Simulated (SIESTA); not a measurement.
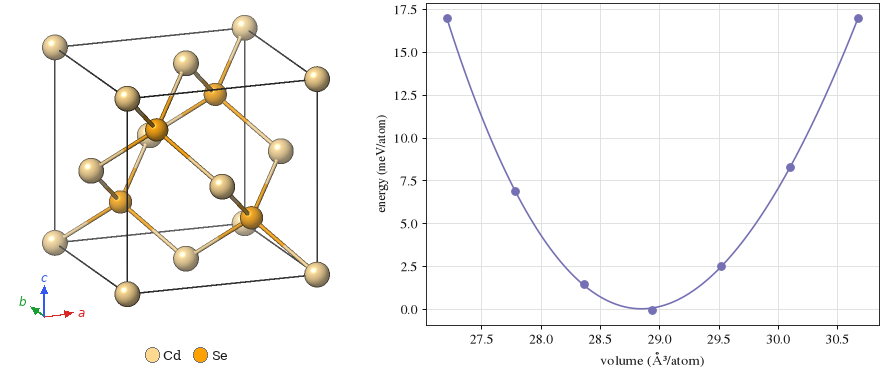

The picture above shows the energy against volume for CdSe, space group F-43m (No. 216). The conventional cell is drawn beside the plot.

Cell as given: a = 4.342 Å, b = 4.342 Å, c = 4.342 Å, α = 60.00°, β = 60.00°, γ = 60.00°; 2 atoms.

Computed with SIESTA 5.4.2: DFT in numerical atomic orbitals with pseudopotentials, no spin polarisation; energies at scaled volumes of the given cell, shape and fractions fixed, counted from the fit's minimum, third-order Birch-Murnaghan fit. Level: BLYP with D3(BJ).

k mesh 8×8×8; occupations Fermi–Dirac; smearing width 0.05 eV; potentials PseudoDojo 0.4 standard NC; program settings basis DZP, mesh cutoff 800 Ry.

Question: What equilibrium volume and bulk modulus follow from the curve?

Answer: A third-order Birch–Murnaghan fit gives V0 = 28.85 Å³/atom, B0 = 52.4 GPa and B′ = 4.4.

The BLYP+D3(BJ) equation of state behind this (2 atoms in its input) took 2.3 min of wall time on one thread of Arm Neoverse V1. The host was shared with other jobs, which can slow a run.
